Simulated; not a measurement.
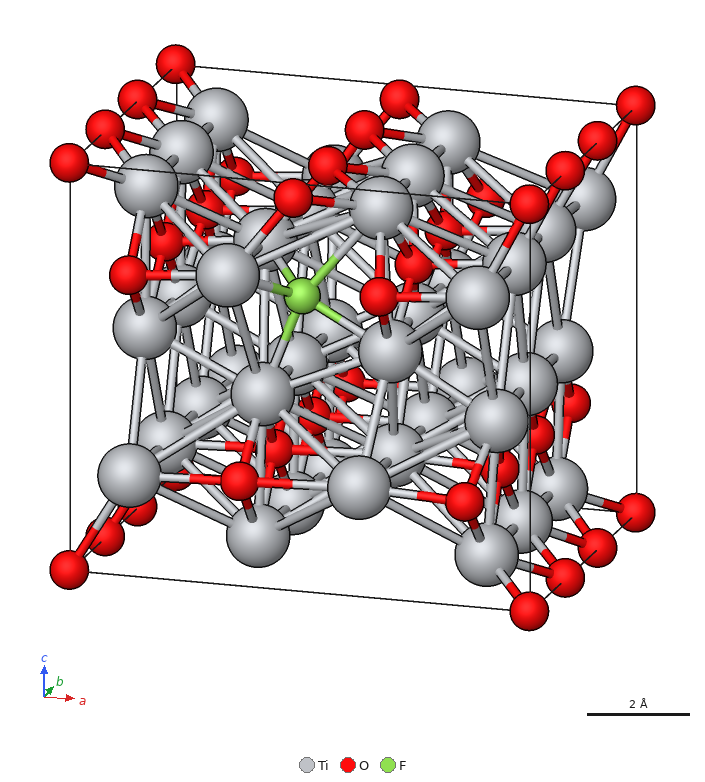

Figure 1. The input geometry (ball-and-stick view of the cell of the calculation, seen slightly off an axis). An atom can appear more than once, as a periodic image.

Single-point calculation, with input and output: Ti$_{36}$O$_{18}$F (charge −1) (part 1 of 3)

- system: Ti$_{36}$O$_{18}$F (defect cell, 55 atoms in the cell, total charge −1)
- method: DFT PBE, scalar-relativistic, plane waves, PAW, spin-polarised

The structure derives from a Materials Project entry.

### The program's output
```
Engine: dft, aarch64-unknown-linux-gnu
Pseudopotentials: kind: paw
Pseudopotential: Ti, paw, valence charge 12, recommended cutoff 420 eV (normal), Ti.paw
Pseudopotential: O, paw, valence charge 6, recommended cutoff 420 eV (normal), O.paw
Pseudopotential: F, paw, valence charge 7, recommended cutoff 420 eV (normal), F.paw
Functional definition: PBE
  parameter kappa = 0.804
  parameter beta = 0.06672455060314922
  exchange = pbe_x(kappa = kappa, mu = beta*pi^2/3)
  correlation = pbe_c(beta = beta)
Crystal: 55 atoms, lattice volume = 671.877 Å³
Basis set: ecut = 420 eV, 13157 PW (Γ), exchange–correlation on 128×120×120 points (8 copies of the dense FFT grid, shifted against one another)
Bands: 330, of which v1, the nominal top of the filled ones, is band 274 counted from 1 (273 counted from 0)
Symmetry: 1 space group operations
Space group: P1 (ITA 1), of the structure as read, at distance tolerance 8.8e-5 Å
Magnetic group: BNS 1.1 (UNI 1), of the structure as read, at distance tolerance 8.8e-5 Å
k-points: 4
Non-local potential: Ti, projectors of the file, l = 0: 3, l = 1: 2, l = 2: 3, l = 3: 1
Non-local potential: O, projectors of the file, l = 0: 2, l = 1: 2, l = 2: 1
Non-local potential: F, projectors of the file, l = 0: 2, l = 1: 2, l = 2: 1
PAW form: soft (Blöchl's): semilocal exchange-correlation on the pseudo side does not see the compensation charge
PAW one-centre angular grid: Ti, 590 points (default); XC on 64 Gauss nodes
PAW one-centre angular grid: O, 110 points (default); XC on 64 Gauss nodes
PAW one-centre angular grid: F, 110 points (default); XC on 64 Gauss nodes
Initial density: superposition of atomic densities (chi_scale 0.1, normalization cell, long waves 16 % of neutral atoms scaled as one to the charged cell's electrons (reshape's long-wave potential 1.16 eV rms, cloud 2.26 Å wide))
Starting moments: Σ|m| = 0.8 μB on 4 of 55 sites
Initial wavefunctions: pseudopotential atomic-orbital guess
Functional: x = pbe(κ = 0.804, μ = 0.2195149727645171), c = pbe(β = 0.06672455060314922)
SCF iter   1: F=—  HF=-101105.137723 eV  |F-HF|=—  |Δ(HF+E_count)|=         —  Δρ=1.38e-1 (↑1.38e-1 ↓1.35e-1)  dr2=1.81e3  dr2_m=6.77e-2  M=0.248 μB ∫|m|=0.441 μB  β_m=0.30  ethr=3.10e-3  ⟨swp⟩=8.1  Hψ=11445  notcnv=0
Mixer restart at iter 1: flushing history
preconditioner: auto → Kerker (q_TF=auto, 2.637 Å⁻¹)  [metal: Δε(μ)=0.016 eV  Ē_g=6.311 eV  σ=0.050 eV  W_gap=0.17  n_scr=212 (ndim 8)  ℏωp=23.1 eV  f_vac=0.000  D(μ)=51.10/eV (n_scr^D=572)]
spin=Collinear: Kerker preconditioning applied to the charge; magnetization (m = ρ↑ − ρ↓) channel mixes plain (no charge-response kernel on spin).
SCF iter   2: F=—  HF=-101067.726728 eV  |F-HF|=—  |Δ(HF+E_count)|=    3.74e1  Δρ=4.07e-2 (↑4.07e-2 ↓3.93e-2)  dr2=1.82e2  dr2_m=6.24e-2  M=0.008 μB ∫|m|=0.217 μB  β_m=0.31  ethr=3.10e-3  ⟨swp⟩=6.5  Hψ=10616  notcnv=0  defer=322
SCF iter   3: F=—  HF=-101054.227735 eV  |F-HF|=—  |Δ(HF+E_count)|=    1.35e1  Δρ=2.58e-2 (↑2.58e-2 ↓2.58e-2)  dr2=9.77e1  dr2_m=2.70e-2  M=0.003 μB ∫|m|=0.167 μB  β_m=0.42  ethr=3.10e-3  ⟨swp⟩=5.0  Hψ=4404  notcnv=0  defer=355
SCF iter   4: F=—  HF=-101049.246631 eV  |F-HF|=—  |Δ(HF+E_count)|=    4.98e0  Δρ=1.54e-2 (↑1.52e-2 ↓1.54e-2)  dr2=3.31e1  dr2_m=4.12e-3  M=-0.000 μB ∫|m|=0.088 μB  β_m=0.45  ethr=3.10e-3  ⟨swp⟩=5.8  Hψ=4038  notcnv=0  defer=354
SCF iter   5: F=—  HF=-101045.686828 eV  |F-HF|=—  |Δ(HF+E_count)|=    3.56e0  Δρ=1.05e-2 (↑1.04e-2 ↓1.05e-2)  dr2=4.96e0  dr2_m=5.71e-4  M=-0.006 μB ∫|m|=0.048 μB  β_m=0.46  ethr=3.10e-3  ⟨swp⟩=5.4  Hψ=4332  notcnv=0  defer=357
SCF iter   6: F=—  HF=-101045.211185 eV  |F-HF|=—  |Δ(HF+E_count)|=   4.76e-1  Δρ=5.61e-3 (↑5.56e-3 ↓5.61e-3)  dr2=1.75e0  dr2_m=4.91e-4  M=-0.008 μB ∫|m|=0.040 μB  β_m=0.54  ethr=9.04e-4  ⟨swp⟩=4.5  Hψ=3966  notcnv=0  defer=357
SCF iter   7: F=—  HF=-101045.097263 eV  |F-HF|=—  |Δ(HF+E_count)|=   1.14e-1  Δρ=3.52e-3 (↑3.52e-3 ↓3.50e-3)  dr2=7.17e-1  dr2_m=1.85e-4  M=-0.006 μB ∫|m|=0.027 μB  β_m=0.51  ethr=3.19e-4  ⟨swp⟩=6.6  Hψ=4684  notcnv=0  defer=347
SCF iter   8: F=—  HF=-101045.064250 eV  |F-HF|=—  |Δ(HF+E_count)|=   3.30e-2  Δρ=1.87e-3 (↑1.86e-3 ↓1.87e-3)  dr2=1.89e-1  dr2_m=8.32e-5  M=-0.004 μB ∫|m|=0.020 μB  β_m=0.57  ethr=1.31e-4  ⟨swp⟩=4.5  Hψ=3179  notcnv=0  defer=347
SCF iter   9: F=—  HF=-101045.067686 eV  |F-HF|=—  |Δ(HF+E_count)|=   3.44e-3  Δρ=1.18e-3 (↑1.16e-3 ↓1.18e-3)  dr2=8.52e-2  dr2_m=1.05e-5  M=-0.003 μB ∫|m|=0.013 μB  β_m=0.52  ethr=3.45e-5  ⟨swp⟩=2.2  Hψ=3884  notcnv=0  defer=346
SCF iter  10: F=—  HF=-101045.064701 eV  |F-HF|=—  |Δ(HF+E_count)|=   2.98e-3  Δρ=6.08e-4 (↑6.08e-4 ↓6.07e-4)  dr2=2.47e-2  dr2_m=1.58e-6  M=-0.002 μB ∫|m|=0.009 μB  β_m=0.54  ethr=1.56e-5  ⟨swp⟩=2.0  Hψ=3679  notcnv=0  defer=346
SCF iter  11: F=—  HF=-101045.061645 eV  |F-HF|=—  |Δ(HF+E_count)|=   3.06e-3  Δρ=3.25e-4 (↑3.25e-4 ↓3.22e-4)  dr2=7.76e-3  dr2_m=7.46e-7  M=-0.001 μB ∫|m|=0.006 μB  β_m=0.58  ethr=4.51e-6  ⟨swp⟩=2.0  Hψ=3682  notcnv=0  defer=346
SCF iter  12: F=—  HF=-101045.061251 eV  |F-HF|=—  |Δ(HF+E_count)|=   3.93e-4  Δρ=1.74e-4 (↑1.74e-4 ↓1.72e-4)  dr2=1.92e-3  dr2_m=1.54e-7  M=-0.001 μB ∫|m|=0.004 μB  β_m=0.62  ethr=1.42e-6  ⟨swp⟩=2.0  Hψ=3568  notcnv=0  defer=346
SCF iter  13: F=—  HF=-101045.061360 eV  |F-HF|=—  |Δ(HF+E_count)|=   1.08e-4  Δρ=1.34e-4 (↑1.34e-4 ↓1.34e-4)  dr2=9.31e-4  dr2_m=6.02e-8  M=-0.000 μB ∫|m|=0.003 μB  β_m=0.58  ethr=3.50e-7  ⟨swp⟩=2.0  Hψ=3530  notcnv=0  defer=346
SCF iter  14: F=—  HF=-101045.061330 eV  |F-HF|=—  |Δ(HF+E_count)|=   3.00e-5  Δρ=5.98e-5 (↑5.98e-5 ↓5.96e-5)  dr2=2.15e-4  dr2_m=4.18e-8  M=-0.000 μB ∫|m|=0.002 μB  β_m=0.61  ethr=1.70e-7  ⟨swp⟩=2.0  Hψ=3530  notcnv=0  defer=346
SCF iter  15: F=—  HF=-101045.061323 eV  |F-HF|=—  |Δ(HF+E_count)|=   6.40e-6  Δρ=5.32e-5 (↑5.32e-5 ↓5.30e-5)  dr2=1.47e-4  dr2_m=2.03e-8  M=-0.000 μB ∫|m|=0.001 μB  β_m=0.52  ethr=3.93e-8  ⟨swp⟩=2.0  Hψ=3066  notcnv=0  defer=346
SCF iter  16: F=—  HF=-101045.061311 eV  |F-HF|=—  |Δ(HF+E_count)|=   1.21e-5  Δρ=1.86e-5 (↑1.79e-5 ↓1.86e-5)  dr2=2.22e-5  dr2_m=1.01e-8  M=-0.000 μB ∫|m|=0.001 μB  β_m=0.61  ethr=2.68e-8  ⟨swp⟩=2.0  Hψ=3056  notcnv=0  defer=346
SCF iter  17: F=—  HF=-101045.061835 eV  |F-HF|=—  |Δ(HF+E_count)|=   5.24e-4  Δρ=1.65e-5 (↑1.65e-5 ↓1.65e-5)  dr2=1.56e-5  dr2_m=4.14e-9  M=-0.000 μB ∫|m|=0.001 μB  β_m=0.53  ethr=4.05e-9  ⟨swp⟩=2.0  Hψ=4756  notcnv=0  defer=346
SCF iter  18: F=—  HF=-101045.061835 eV  |F-HF|=—  |Δ(HF+E_count)|=   1.91e-7  Δρ=7.85e-6 (↑7.85e-6 ↓7.80e-6)  dr2=3.31e-6  dr2_m=2.18e-9  M=-0.000 μB ∫|m|=0.001 μB  β_m=0.58  ethr=2.85e-9  ⟨swp⟩=2.0  Hψ=3038  notcnv=0  defer=346
SCF iter  19: F=—  HF=-101045.061835 eV  |F-HF|=—  |Δ(HF+E_count)|=   9.79e-8  Δρ=4.87e-6 (↑4.72e-6 ↓4.87e-6)  dr2=1.56e-6  dr2_m=1.04e-9  M=-0.000 μB ∫|m|=0.000 μB  β_m=0.62  ethr=6.05e-10  ⟨swp⟩=2.0  Hψ=3056  notcnv=0  defer=346
SCF iter  20: F=—  HF=-101045.061835 eV  |F-HF|=—  |Δ(HF+E_count)|=   3.37e-8  Δρ=3.07e-6 (↑3.07e-6 ↓2.92e-6)  dr2=5.28e-7  dr2_m=5.93e-10  M=-0.000 μB ∫|m|=0.000 μB  β_m=0.69  ethr=2.85e-10  ⟨swp⟩=2.0  Hψ=3044  notcnv=0  defer=346
SCF iter  21: F=—  HF=-101045.061835 eV  |F-HF|=—  |Δ(HF+E_count)|=   7.81e-9  Δρ=2.21e-6 (↑2.20e-6 ↓2.21e-6)  dr2=2.83e-7  dr2_m=3.12e-10  M=-0.000 μB ∫|m|=0.000 μB  β_m=0.66  ethr=9.64e-11  ⟨swp⟩=2.0  Hψ=3069  notcnv=0  defer=346
SCF iter  22: F=-101045.061835 eV  HF=-101045.061835 eV  |F-HF|=7.86e-8  |Δ(HF+E_count)|=   1.83e-8  Δρ=1.29e-6 (↑1.28e-6 ↓1.29e-6)  dr2=9.39e-8  dr2_m=1.55e-10  M=-0.000 μB ∫|m|=0.000 μB  ethr=1.82e-11  ⟨swp⟩=17.5  Hψ=16484  notcnv=0
SCF 1 converged in 22 iterations: F = -101045.061835 eV  dr2 = 9.39e-8
  greatest PAW one-centre occupation: 0.999 electrons in one spin orbital (limit 2), on the Ti atom at site 9 (counted from 0), in its partial waves of l = 0
```

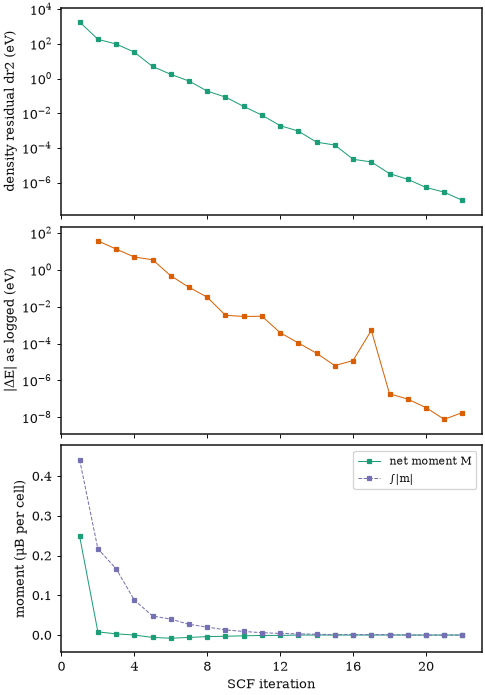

Figure 2. Convergence of the self-consistent field: density residual dr2, size of the energy change and magnetic moment against the SCF iteration. The residual falls at every step. The net moment goes from 0.2 to 0.0 μB per cell, and ∫|m| falls to zero.

```
WARN: the starting moments were not kept: the SCF closed with an absolute magnetisation of 1.8e-4 μB, where they sum to 0.8 μB in size (4 sites). That is at most 0.1 of that sum. Measured as dr2_m measures the in/out step, that magnetisation stands 8.4e-10 eV from none, at or under the dr2_threshold of 1.0e-7 eV: it is no larger than a step whose dr2_m would equal this threshold. The system may hold no moment; this SCF shows only that its start led to no more than that. To try another start: raise the starting moments (crystal.atoms[].spin, magnetization.per_species, magnetization.initial_magnetization, or on a non-collinear deck that types none of these the spinor_matrix: blocks that start its atoms; where the total moment is fixed, keep their sum and leave initial_magnetization as it is; typed ones take the place of any that the run laid by itself, positive ones on a crystal's lanthanoids without a Hubbard term where scf.initial_density.shell_occupations: [] is typed) or, if the notice of its spin-set hold's release reads "site moments contracting" or "site moments show no strong build", lengthen the hold (scf.mixing.spin_hold: { on: { confirm: 4 } }). Each may lead to a state that holds a moment. A second SCF, from the converged charge density, with the starting moments and any scf.initial_density.shell_occupations laid on it anew, would have followed, and was not run: the deck does not ask for one (magnetization.retry_lost_moments is false, the default). To let it run, set magnetization.retry_lost_moments: true and run the deck again, where that key's refused combinations let it; where memory then withholds it, that run's warning says so.
SCF converged after 22 iterations
Magnetization: -0.0000 μB (274.0000 up, 274.0000 down)
Absolute magnetization: 0.0002 μB (∫|ρ↑−ρ↓|, with the PAW one-centre terms)
Spin contamination: 0.0000 ħ² per cell (⟨S²⟩ above its minimum at these occupations)
Per-site moments (μB) at R_I (Å): [(1.1941225010164334e-6, 0.8374535377474326), (-3.7223272910317236e-7, 0.8425516498041719), (-1.9905370030579655e-7, 0.84218847937374), (-3.09370001695668e-6, 0.8403059969273554), (-8.431696200103755e-7, 0.8330539099042368), (-6.980696804699115e-7, 0.8332137444486086), (-9.66725955401258e-6, 0.8425952135326139), (-4.660571826141254e-7, 0.8389147271964219), (1.8575412894767811e-7, 0.8384846508367199), (-6.698509994557994e-6, 0.8416732067038502), (-1.6238626717102425e-6, 0.8340823651281922), (-1.1841850390679472e-6, 0.8338978102883203), (-1.053931833947201e-6, 0.8412223636680981), (-9.827689910438117e-7, 0.8329167299764234), (-7.683295933370185e-7, 0.8329214952997067), (-6.722921071865622e-6, 0.8547532533862022), (6.597428410501456e-7, 0.848232998643659), (1.0667290899778793e-6, 0.8480919261112079), (2.3709769637160433e-6, 0.8434090539029836), (-9.809861468639981e-7, 0.8342445315969914), (-3.585397161972052e-7, 0.8339247376164298), (-1.4500056963217741e-5, 0.8257662310997119), (-3.33238128080045e-7, 0.8303625590590611), (-5.413749938225128e-8, 0.8301839412416537), (-3.4206553185387782e-6, 0.8340615072012771), (-2.294477027576953e-6, 0.834680359372), (-2.3771260160615103e-6, 0.8489008739795195), (2.1697664433763553e-6, 0.8279562947097662), (2.396445769323233e-6, 0.8279080365663243), (-3.6071734003584085e-6, 0.8334773055498353), (4.198918292358054e-6, 0.9156192645571726), (6.242875272771385e-6, 0.9076565253965124), (6.643515235434579e-7, 0.9312973217180709), (6.234264062103829e-6, 0.8834404279290339), (6.834831700701182e-6, 0.8765098615158462), (-6.19577629408201e-7, 0.8945799309429364), (-1.501961957969884e-8, 0.8374535377474326), (-7.369377697495045e-8, 0.8377207382818658), (1.0154696463169914e-7, 0.8339247376164298), (2.3026814500315443e-7, 0.8257662310997119), (2.1094801032828398e-7, 0.8259216975887903), (1.6224339049127293e-7, 0.8301839412416537), (2.3019138287504844e-7, 0.8340615072012771), (1.9639299456535207e-7, 0.834680359372), (8.124447913337305e-8, 0.8384846508367199), (1.6082905680180717e-7, 0.8279562947097662), (9.517247795002372e-8, 0.8279080365663243), (-6.634453609195022e-8, 0.8334773055498353), (-2.3198632517607344e-7, 0.837688547340471), (-2.5675330466272397e-7, 0.838164871718631), (-4.6195369580190695e-8, 0.8329167299764234), (1.616846408947843e-7, 0.8471687622171874), (1.430140580951838e-7, 0.8471290699061845), (-1.6064707784717973e-7, 0.8489008739795195), (-2.06945382159379e-7, 0.8459292563289554)]
Free energy (F): -101045.061835 eV
Harris-Foulkes:  -101045.061835 eV  (|F-HF|=7.86e-8)
Internal energy: -101045.037667 eV  (E = F + TS)
E sigma→0 (E₀):  -101045.049751 eV
Entropy (-TS):   -0.024168 eV (-0.439 meV/atom)
Fermi energy:    15.062453 eV
```

Time and hardware: the run behind this (55 atoms in its input) needed 3.2 min (wall time) on 8 threads of Arm Neoverse V1, with a peak memory of 6.8 GiB. Command: `dft run input.yaml --threads 8 --pin off --max-ram 16384MiB --backend cpu --events-out ev --progress --plain --runs-dir out`. The host was shared, so the time is rough. The program was a development build.
